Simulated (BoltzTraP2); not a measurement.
# BaAlSiH: S against the chemical potential

BaAlSiH (space group P3m1, No. 156), a = 4.267 Å and c = 5.016 Å. Bands from the unnamed code with LDA, interpolated and summed by BoltzTraP2 with a constant relaxation time.

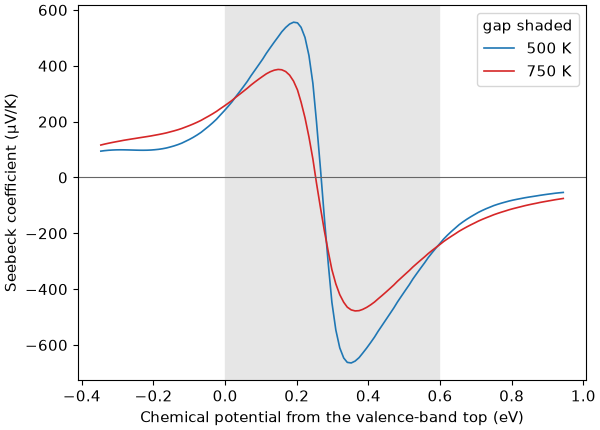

At 500 K S reaches 556 µV/K on the hole side of the gap and −664 µV/K on the electron side. It passes through zero at 0.27 eV, where the parts of holes and electrons cancel, close to the middle of the gap. The rule of Goldsmid and Sharp, E_g ≈ 2e|S|T at the largest |S|, gives 0.66 eV; the gap of these bands is 0.60 eV. LDA tends to make gaps too small, and the peaks with them. Whether BaAlSiH takes this structure at room conditions isn't tested here.

Values given without a source come from calculations.

Measured cost of this study's runs, whether or not they are used above (LDA, BaAlSiH, 4 atoms), all on 2 threads of Arm Neoverse V2, shared host:

| program | run | k-mesh | cutoff | dense mesh | wall time |
| --- | --- | --- | --- | --- | --- |
| unnamed code | cell relaxation | 9×9×8 | 420 eV | – | 22 s |
| unnamed code | SCF, dense-mesh levels and bands, from a saved state | 9×9×8 | 420 eV | 18×18×12 | 26 s |
| BoltzTraP2 | BoltzTraP2 interpolation and integration | – | – | 18×18×12 | 4.2 s |
